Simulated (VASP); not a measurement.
# Atoms in CdGeAs₂

CdGeAs₂, tetragonal, space group I4̄2d (No. 122), a = 5.952 Å and c = 11.304 Å. The picture shows the structure after relaxing cell and atoms with PBEsol in VASP.

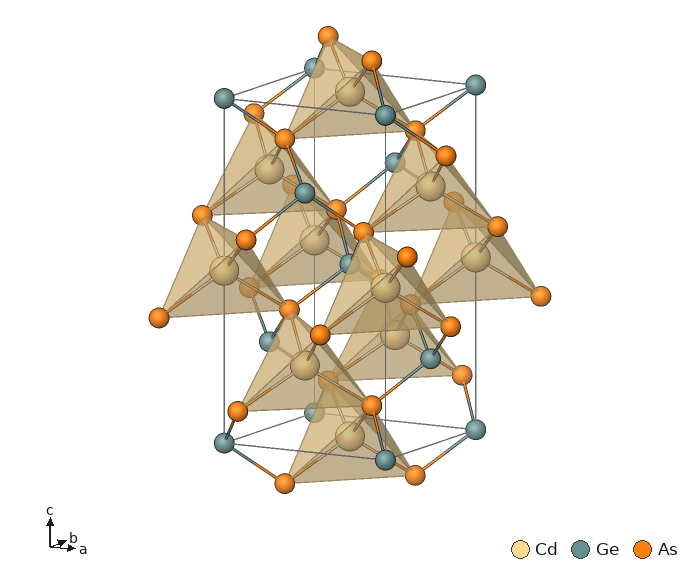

The Cd atoms sit inside the shaded polyhedra. Thin lines mark the conventional cell. Atoms beyond the cell are drawn where they complete the neighbours of those inside.

Around each Cd lie four As, at the corners of a tetrahedron, 2.63 Å away. The CdAs₄ tetrahedra share corners with one another. Each Ge is bound to four As. Each As is bound to two Cd and two Ge. Taken together, the bonds run through the whole crystal in three dimensions.

The conventional cell holds 4 formula units in 400.4 Å³, which makes a density of 5.56 g/cm³.

The run (VASP, cell relaxation, PBEsol, CdGeAs2, 8 atoms, k-mesh 8×8×8, cutoff 450 eV) took 6.9 min on 8 MPI ranks of Intel Xeon Platinum 8259CL at 2.50GHz (Skylake/Cascade Lake), shared host.
